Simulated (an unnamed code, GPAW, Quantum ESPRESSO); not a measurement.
# Angle-resolved view of the (001) face of CrPdO2 (12-atom slab), part 5 of 6

Wanted: the bands by layer, the work function or ionisation potential, and valence spectra of the (001) face of CrPdO2 (12-atom slab).

From the literature, measured:
- Band energy, occupied Cr-derived shoulder (S-Cr), magnitude below the Fermi level, CrO2-terminated region: 0.5 eV (micro-ARPES, 110 eV photons; flux-grown single crystal cleaved in situ; 40 K; Broad shoulder, not a resolved peak, in k-integrated spectrum of self-doped CrO2-terminated surface; Cr character is attributed). “Avoided metallicity in a hole-doped Mott insulator on a triangular lattice”, 2024, pmc:11405841.
- Band energy, occupied Cr-derived surface state (S-Cr) peak against Fermi level, CrO2-terminated surface: -0.44 eV (ARPES, 110 eV, peak fit; single crystal cleaved in situ, CrO2 termination; 40 K; Weak shoulder extracted by multi-component peak fit; hole-doped surface with short-range order; STM gives -0.43 eV). “Avoided metallicity in a hole-doped Mott insulator on a triangular lattice”, 2023, arxiv:2311.17139.
- Band energy, binding energy below Fermi level of hole band b4 centered at M (surface state): 0.2 eV (ARPES, 55 eV photons; flux-grown single crystal cleaved in situ; 10 K; Approximate position of surface-related hole bands, which vanish on temperature cycling; not a bulk band). “Electronic Structure of the Metallic Antiferromagnet PdCrO2 Measured by Angle-Resolved Photoemission Spectroscopy”, 2013, arxiv:1309.1374.

unnamed code, Quantum ESPRESSO 7.5 and GPAW 26.7.0; DFT, PBEsol+U, plane-wave PAW, default files, scalar-relativistic.

So far, work function, lower face (eV): step 3 (relaxation) 8.07; step 4 (layer-resolved bands, DOS and potential) 8.06.

**7. Quantum ESPRESSO: self-consistent run**

This step: DFT, PBEsol+U, plane waves, ultrasoft GBRV pseudopotentials, scalar-relativistic (Quantum ESPRESSO 7.5).

System of this step: CrPdO2. The cell holds 12 atoms: 3 Pd, 6 O and 3 Cr. Cell: a = 2.944 Å, b = 2.944 Å, c = 32.048 Å, α = 90.0°, β = 90.0°, γ = 120.0°. It derives from CrPdO2. How the cell was made: stoichiometric; faces unlike. Regions: L1, 1 atom (1 Pd); L2, 1 atom (1 O); L3, 1 atom (1 Cr); in, 2 atoms (1 O and 1 Cr); rest, 7 atoms (4 O, 2 Pd and 1 Cr). Vacuum lies along c.

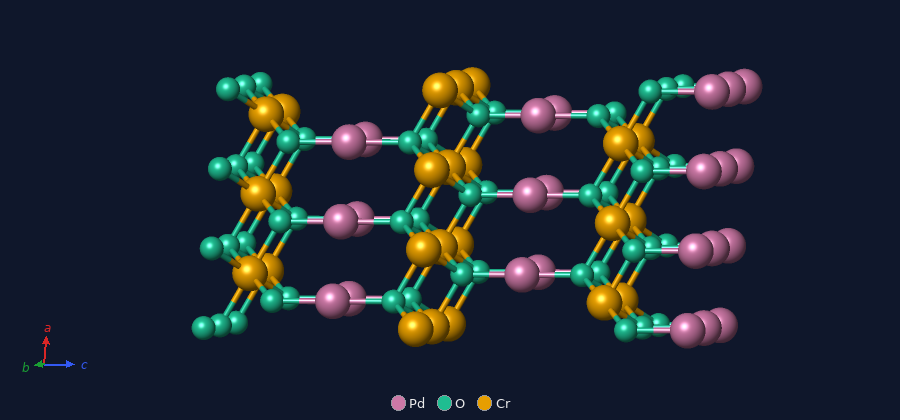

The cell of this step (palladium pink, oxygen teal, chromium orange). Bonds to atoms that aren't drawn are left out. 3×2×1 cells are drawn. Some periodic images of atoms are drawn too.

The main run's cell is run in Quantum ESPRESSO, with other potentials, to see which digits hang on the program.

Contents of scf.in:

```
&control
  calculation = 'scf'
  prefix = 'pes'
  outdir = './tmp'
  pseudo_dir = './pp'
  tprnfor = .true.
  tefield = .true.
  dipfield = .true.
/
&system
  ibrav = 0
  nat = 12
  ntyp = 3
  ecutwfc = 40.0
  ecutrho = 200.0
  occupations = 'smearing'
  nbnd = 77
  smearing = 'fd'
  degauss = 0.00367
  nspin = 2
  starting_magnetization(3) = 0.214
  edir = 3
  emaxpos = 0.98
  eopreg = 0.04
  eamp = 0.0
/
&electrons
  conv_thr = 7.2e-08
  mixing_beta = 0.3
  electron_maxstep = 120
  mixing_mode = 'local-TF'
/
ATOMIC_SPECIES
Pd 106.4200 pd_pbesol_v1.4.uspp.F.UPF
O 15.9990 o_pbesol_v1.2.uspp.F.UPF
Cr 51.9961 cr_pbesol_v1.5.uspp.F.UPF
CELL_PARAMETERS angstrom
 2.944112580 0.000000000 0.000000000
 -1.472056290 2.549676286 0.000000000
 0.000000000 0.000000000 32.047848159
ATOMIC_POSITIONS crystal
Pd -0.000000000 -0.000000000 0.749544390
O -0.000000000 -0.000000000 0.685911868
Cr 0.333333333 0.666666667 0.655232748
O 0.666666667 0.333333333 0.623784365
Pd 0.666666667 0.333333333 0.561842939
O 0.666666667 0.333333333 0.499921357
Cr 0.000000000 -0.000000000 0.468636624
O 0.333333333 0.666666667 0.437452074
Pd 0.333333333 0.666666667 0.374722597
O 0.333333333 0.666666667 0.311993119
Cr 0.666666667 0.333333333 0.280809932
O 0.000000000 0.000000000 0.249626744
K_POINTS automatic
18 18 1 0 0 0
HUBBARD (ortho-atomic)
U Cr-3d 3.7
```

On the command line:

```bash
OMP_NUM_THREADS=1 mpirun -n 4 pw.x -nk 4 -in scf.in > scf.out
```

Numbers of over 12 decimals in the logs are rounded to 6 here.

The program printed:

```text
Program PWSCF v.7.5 starts

     This program is part of the open-source Quantum ESPRESSO suite
     for quantum simulation of materials; please cite
         "P. Giannozzi et al., J. Phys.:Condens. Matter 21 395502 (2009);
         "P. Giannozzi et al., J. Phys.:Condens. Matter 29 465901 (2017);
         "P. Giannozzi et al., J. Chem. Phys. 152 154105 (2020);
          URL
     in publications or presentations arising from this work. More details at

     Parallel version (MPI & OpenMP), running on       4 processor cores
     Number of MPI processes:                 4
     Threads/MPI process:                     1

     MPI processes distributed on     1 nodes
     68277 MiB available memory on the printing compute node when the environment starts

     Current dimensions of program PWSCF are:
     Max number of different atomic species (ntypx) = 10
     Max number of k-points (npk) =  40000
     Max angular momentum in pseudopotentials (lmaxx) =  4
     Presently no symmetry can be used with electric field

     K-points division:     npool     =       4
     Subspace diagonalization in iterative solution of the eigenvalue problem:
     a serial algorithm will be used

     G-vector sticks info
     --------------------
     sticks:   dense  smooth     PW     G-vecs:    dense   smooth      PW
     Sum         433     349    121                77685    55587   11483

     Using Slab Decomposition

     bravais-lattice index     =            0
     lattice parameter (alat)  =       5.5636  a.u.
     unit-cell volume          =    1623.4351 (a.u.)^3
     number of atoms/cell      =           12
     number of atomic types    =            3
     number of electrons       =       126.00
     number of Kohn-Sham states=           77
     kinetic-energy cutoff     =      40.0000  Ry
     charge density cutoff     =     200.0000  Ry
     scf convergence threshold =      7.2E-08
     mixing beta               =       0.3000
     number of iterations used =            8  local-TF  mixing
     Exchange-correlation= SLA  PW   PSX  PSC
                           (   1   4  10   8   0   0   0)
     Hubbard projectors: ortho-atomic
     Hubbard parameters of DFT+U (Dudarev formulation) in eV:
     U(Cr-3d) =  3.7000

     Internal variables: lda_plus_u =T, lda_plus_u_kind = 0

     Internal variables: orbital_resolved =F, hub_pot_fix =F, apply_U = F

     celldm(1)=   5.563566  celldm(2)=   0.000000  celldm(3)=   0.000000
     celldm(4)=   0.000000  celldm(5)=   0.000000  celldm(6)=   0.000000

     crystal axes: (cart. coord. in units of alat)
               a(1) = (   1.000000   0.000000   0.000000 )
               a(2) = (  -0.500000   0.866025   0.000000 )
               a(3) = (   0.000000   0.000000  10.885402 )

[...]
SPIN  2
     eigenvalues:
[...]
eigenvectors (columns):
[...]
occupation matrix ns (before diag.):
[...]
0.000 -0.000 -0.015  0.964 -0.000
      -0.000 -0.015 -0.000 -0.000  0.964

     Number of occupied Hubbard levels =   19.7737

     negative rho (up, down):  1.639E-01 1.645E-01

     Adding external electric field

     Computed dipole along edir(3) :
        Dipole                6.3535 Ry au,         16.1489 Debye
        Dipole field          0.0492 Ry au,

        Potential amp.       -5.7185 Ry
        Total length         58.1392 bohr

[...]

     total energy              =   -1262.75198548 Ry
     estimated scf accuracy    <    2806.08129364 Ry

     total magnetization       =     3.86 Bohr mag/cell
     absolute magnetization    =     4.67 Bohr mag/cell

     iteration #  2     ecut=    40.00 Ry     beta= 0.30
     Davidson diagonalization with overlap
     ethr =  1.00E-02,  avg # of iterations = 11.8

     negative rho (up, down):  1.892E-01 1.893E-01

[...]

     total energy              =   -1157.80879606 Ry
     estimated scf accuracy    <   13060.12267359 Ry

     total magnetization       =     0.87 Bohr mag/cell
     absolute magnetization    =     1.17 Bohr mag/cell

     iteration #  3     ecut=    40.00 Ry     beta= 0.30
     Davidson diagonalization with overlap
     ethr =  1.00E-02,  avg # of iterations = 12.2

[...]
total energy              =   -1394.04076891 Ry
     estimated scf accuracy    <   12571.89988686 Ry

     total magnetization       =     0.74 Bohr mag/cell
     absolute magnetization    =     1.67 Bohr mag/cell

[...]
ethr =  1.00E-02,  avg # of iterations =  9.3

     negative rho (up, down):  1.322E+00 7.057E-01

[...]

     total energy              =   -1206.71894043 Ry
     estimated scf accuracy    <    3879.02323795 Ry

     total magnetization       =     2.08 Bohr mag/cell
     absolute magnetization    =     5.26 Bohr mag/cell

     iteration # 11     ecut=    40.00 Ry     beta= 0.30
     Davidson diagonalization with overlap
     ethr =  1.00E-02,  avg # of iterations = 10.1

     negative rho (up, down):  1.590E+00 6.952E-01

     Adding external electric field

     Computed dipole along edir(3) :
        Dipole               -3.7846 Ry au,         -9.6196 Debye
        Dipole field         -0.0293 Ry au,

        Potential amp.        3.4064 Ry
        Total length         58.1392 bohr

     Adding external electric field

     Computed dipole along edir(3) :
        Dipole               -3.7846 Ry au,         -9.6196 Debye
        Dipole field         -0.0293 Ry au,

        Potential amp.        3.4064 Ry
        Total length         58.1392 bohr

     total energy              =   -1333.46084670 Ry
     estimated scf accuracy    <    5990.31050724 Ry

     total magnetization       =    -0.55 Bohr mag/cell
     absolute magnetization    =     1.37 Bohr mag/cell

     iteration # 12     ecut=    40.00 Ry     beta= 0.30
     Davidson diagonalization with overlap
```

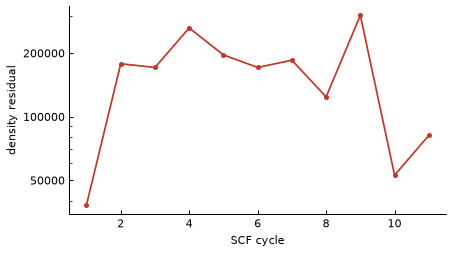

Residual by cycle in this run.

The run was cut off at its time limit.

After 11 cycles the residual stands at 81500.

**8. GPAW, plane waves**

This step: DFT, PBEsol+U, PAW datasets of GPAW, plane waves, scalar-relativistic (GPAW 26.7.0).

GPAW, with its own PAW datasets and plane waves, is a further check on the main run's cell.

Contents of run.py:

```python
import json
import numpy as np
from ase import Atoms
from ase.parallel import paropen
from gpaw import GPAW, PW, FermiDirac, Mixer, MixerDif, setup_paths

setup_paths.insert(0, '.')
atoms = Atoms(['Pd', 'O', 'Cr', 'O', 'Pd', 'O', 'Cr', 'O', 'Pd', 'O', 'Cr', 'O'],
              cell=[[2.944113, 0.0, 0.0], [-1.472056, 2.549676, 0.0], [0.0, 0.0, 32.047848]],
              scaled_positions=[[-0.0, -0.0, 0.749544], [-0.0, -0.0, 0.685912], [0.333333, 0.666667, 0.655233], [0.666667, 0.333333, 0.623784], [0.666667, 0.333333, 0.561843], [0.666667, 0.333333, 0.499921], [0.0, -0.0, 0.468637], [0.333333, 0.666667, 0.437452], [0.333333, 0.666667, 0.374723], [0.333333, 0.666667, 0.311993], [0.666667, 0.333333, 0.28081], [0.0, 0.0, 0.249627]],
              pbc=(True, True, False),
              magmoms=[0.0, 0.0, 3.0, 0.0, 0.0, 0.0, 3.0, 0.0, 0.0, 0.0, 3.0, 0.0])
params = dict(mode=PW(500),
              xc='PBEsol',
              kpts={'size': (18, 18, 1), 'gamma': True},
              occupations=FermiDirac(0.05),
              nbands=-11,
              maxiter=200,
              txt='gs.txt',
              mixer=MixerDif(0.05, 8, 80),
              poissonsolver={'dipolelayer': 'xy'},
              setups={'Cr': ':d,3.7'})
atoms.calc = calc = GPAW(**params)
atoms.get_potential_energy()
ef = calc.get_fermi_level()
nk, ns = len(calc.get_ibz_k_points()), calc.get_number_of_spins()
out = dict(free=atoms.get_potential_energy(force_consistent=True), ef=ef, nel=calc.get_number_of_electrons(), cell=atoms.cell[:], frac=atoms.get_scaled_positions(wrap=False),
           eig=[[calc.get_eigenvalues(k, s) for k in range(nk)] for s in range(ns)], forces=atoms.get_forces(apply_constraint=False), moments=atoms.get_magnetic_moments())
out['v'] = calc.get_electrostatic_potential().mean(axis=(0, 1))
out['site_potential'] = calc.get_atomic_electrostatic_potentials()
dos = calc.dos(shift_fermi_level=False)
e = ef + np.arange(-30, 12, 0.05)
out['e'], out['dos'] = e - ef, dos.raw_dos(e, width=0.15)
kpts = [[0.333333, 0.333333, 0.0], [0.3125, 0.3125, 0.0], [0.291667, 0.291667, 0.0], [0.270833, 0.270833, 0.0], ..., [0.354167, 0.291667, 0.0]]  # list cut here
bands = calc.fixed_density(kpts=kpts, symmetry='off', txt='bands.txt', convergence={'bands': -2})
out['band_e'] = [[bands.get_eigenvalues(k, s) for k in range(len(kpts))] for s in range(ns)]
bands.write('bands.gpw', mode='all')
with paropen('out.json', 'w') as f:
    json.dump(out, f, default=lambda a: a.tolist())
```

On the command line:

```bash
gpaw-setup -f PBEsol Pd > setup.log
gpaw-setup -f PBEsol O > setup.log
gpaw-setup -f PBEsol Cr > setup.log
OMP_NUM_THREADS=1 mpirun -n 4 gpaw python run.py > run.log
```

The program printed:

```text
__  _  _
 | _ |_)|_||  |
 |__||  | ||/\| - 26.7.0

units:  Angstrom and eV
cores:  4
OpenMP: True

Versions:

Paths:

Git-hashes:

OMP_NUM_THREADS: 1

Environment variables:
  GPAW_CPUPY:          False
  GPAW_DEBUG:          False
  GPAW_MPI_BACKEND:    cgpaw
  GPAW_MPI_OPTIONS:    None
  GPAW_NO_C_EXTENSION: False
  GPAW_NO_GPU_MPI:     False
  GPAW_TRACE:          False
  GPAW_USE_GPUS:       False

Input parameters:
  mode=PW(ecut=500.0),
  kpts=MonkhorstPack(size=(18, 18, 1), gamma=True),
  maxiter=200,
  mixer=Pulay(name='pulay', nmaxold=8, beta=0.05, weight=80, sigma=0.015, g_ss=None),
  nbands=-11,
  occupations=Occupations(name='fermi-dirac', width=0.05, fixmagmom=False),
  poissonsolver=PoissonSolver(dipolelayer='xy'),
  setups={'Cr': ':d,3.7'},
  xc=XC(name='PBEsol')

Diagonalizing LCAO Hamiltonian
Converting LCAO to pw mode

       Pd

       OCr

           O

           Pd

           O

       Cr

        Pd

        O

           Cr

       O

Atoms  # Å, Bohr magnetons
|    | symbol |         x |        y |         z |    initial magnetic moments |
|----|--------|-----------|----------|-----------|-----------------------------|
|  0 |     Pd |  0.000000 | 0.000000 | 24.021272 | ( 0.0000,  0.0000,  0.0000) |
|  1 |      O |  0.000000 | 0.000000 | 21.982004 | ( 0.0000,  0.0000,  0.0000) |
|  2 |     Cr | -0.000001 | 1.699785 | 20.998808 | ( 0.0000,  0.0000,  3.0000) |
|  3 |      O |  1.472058 | 0.849891 | 19.990935 | ( 0.0000,  0.0000,  0.0000) |
|  4 |     Pd |  1.472058 | 0.849891 | 18.005859 | ( 0.0000,  0.0000,  0.0000) |
|  5 |      O |  1.472058 | 0.849891 | 16.021392 | ( 0.0000,  0.0000,  0.0000) |
|  6 |     Cr |  0.000000 | 0.000000 | 15.018807 | ( 0.0000,  0.0000,  3.0000) |
|  7 |      O | -0.000001 | 1.699785 | 14.019395 | ( 0.0000,  0.0000,  0.0000) |
|  8 |     Pd | -0.000001 | 1.699785 | 12.009066 | ( 0.0000,  0.0000,  0.0000) |
|  9 |      O | -0.000001 | 1.699785 |  9.998704 | ( 0.0000,  0.0000,  0.0000) |
| 10 |     Cr |  1.472058 | 0.849891 |  8.999356 | ( 0.0000,  0.0000,  3.0000) |
| 11 |      O |  0.000000 | 0.000000 |  8.000008 | ( 0.0000,  0.0000,  0.0000) |

Unit cell  # Å
| periodic |         x |        y |         z |   lengths |     angles |
|----------|-----------|----------|-----------|-----------|------------|
|      yes |  2.944113 | 0.000000 |  0.000000 |  2.944113 |  90.000000 |
|      yes | -1.472056 | 2.549676 |  0.000000 |  2.944112 |  90.000000 |
|       no |  0.000000 | 0.000000 | 32.047848 | 32.047848 | 119.999998 |

Number of symmetries: 1
Symmetry operations  # r_c * U_cc + t_c -> r_c
|   | kind |            matrix            |
|---|------|------------------------------|
| 0 |  E   |  1, 0, 0,  0, 1, 0,  0, 0, 1 |

BZ-sampling:
  Number of BZ points: 324
  Number of IBZ points: 164

  Monkhorst-Pack size: [18, 18, 1]
  Monkhorst-Pack shift: [0.027778, 0.027778, 0.0]

K-points  # in reciprocal-cell coordinates
[...]
Components: 2
  Grid points: [ 16  16 168]
  Charge: 0.0  # |e|

Potential:
  Grid points: [ 16  16 168]

species:
  Pd:
    name:    Palladium
    Z:       46.0
    valence: 16
    core:    30
    charge:  0.0  # [|e|]
    compensation charges:
      type: gauss
      rc: 0.38  # [Å]
      lmax: 2
    cutoffs:
      filter: 2.38  # [Å]
      core: 2.28  # [Å]
    projectors
    | kind |    occ | energy [eV] | rcut [Å] |
    |------|--------|-------------|----------|
    |   5s |  0.000 |      -3.290 |    1.228 |
    |   4p |  6.000 |     -51.151 |    1.360 |
    |   5p |  0.000 |      -0.235 |    1.360 |
    |   4d | 10.000 |      -4.049 |    1.228 |
    |    s |        |      23.922 |    1.228 |
    |    d |        |      23.162 |    1.228 |

    Using partial waves for Pd as LCAO basis

  O:
    name:    Oxygen
    Z:       8.0
    valence: 6
    core:    2
    charge:  0.0  # [|e|]
    compensation charges:
      type: gauss
      rc: 0.21  # [Å]
      lmax: 2
    cutoffs:
      filter: 1.17  # [Å]
      core: 0.83  # [Å]
    projectors
    | kind |    occ | energy [eV] | rcut [Å] |
    |------|--------|-------------|----------|
    |   2s |  2.000 |     -23.808 |    0.688 |
    |   2p |  4.000 |      -8.972 |    0.598 |
    |    s |        |       3.404 |    0.688 |
    |    p |        |      18.239 |    0.598 |
    |    d |        |       0.000 |    0.619 |

    Using partial waves for O as LCAO basis

  Cr:
    name:    Chromium
    Z:       24.0
    valence: 6
    core:    18
    charge:  0.0  # [|e|]
    Hubbard: {U: 3.7,  # eV
              l: 2,
              scale: True}
    compensation charges:
      type: gauss
      rc: 0.35  # [Å]
      lmax: 2
    cutoffs:
      filter: 2.14  # [Å]
      core: 3.04  # [Å]
    projectors
    | kind |    occ | energy [eV] | rcut [Å] |
    |------|--------|-------------|----------|
    |   4s |  1.000 |      -4.015 |    1.164 |
    |   4p |  0.000 |      -0.955 |    1.217 |
    |   3d |  5.000 |      -2.928 |    1.111 |
    |    s |        |      23.196 |    1.164 |
    |    p |        |      26.257 |    1.217 |
    |    d |        |      24.283 |    1.111 |

    Using partial waves for Cr as LCAO basis

Reference energy: -509344.974509  # eV

eigensolver:
  PPCG
  Converge bands: occupied
  niter=2

density mixing:
  Pulay-Mixer
  Linear mixing parameters: 0.05
  Old densities: 8
  Fourier metric: weight=80, sigma=0.015

occupation numbers:
  Fermi-Dirac:
    width: 0.0500  # eV

<gpaw.new.pw.poisson.DipoleLayerPWPoissonSolver object at 0x4148065ff9e0>
xc functional:
  name: PBEsol with 2 nearest neighbor stencil

convergence criteria:
- Maximum [total energy] change in last 3 cyles: 0.0005 eV / valence electron
- Maximum integral of absolute [dens]ity change: 0.0001 electrons / valence electron
- Maximum integral of absolute [eigenst]ate change: 4e-08 eV^2 / valence electron
maximum number of iterations: 200

SCF iterations
|iter     |      energy | eigst |  dens |  magmom |
|---------|-------------|-------|-------|---------|
|iter:   1| -136.977912 | +0.54 |       |  +8.9494|
|iter:   2|-1599.954225 | +2.25 | -0.41 |  +8.7942|
|iter:   3| -173.159210 | +2.99 | -0.13 |  +8.7339|
|iter:   4| -422.713008 | +2.88 | -0.40 |  +8.7410|
|iter:   5| -145.646289 | +2.05 | -0.20 |  +8.6357|
[...]
|iter:  34|  -83.013658 | -2.93 | -1.23 |  +7.4914|
|iter:  35|  -83.395811 | -2.27 | -1.23 |  +7.5317|
```

The run was cut off at its time limit.

(Continued in part 6 of 6.)

[Logs are printed without paths, hosts, clocks, repeated set-up lines and the standing remarks that a program may print on its own settings, such as how far it seeks lower states.]

[Hosts, paths, dates, database ids (printed as entryN), source tags and the programs' standing remarks are cut or masked in the printed files.]

[Maps of the electrostatic potential energy from the unnamed code leave out the sawtooth potential of an applied field or a dipole correction, so their vacuum need not be flat; work functions include it.]
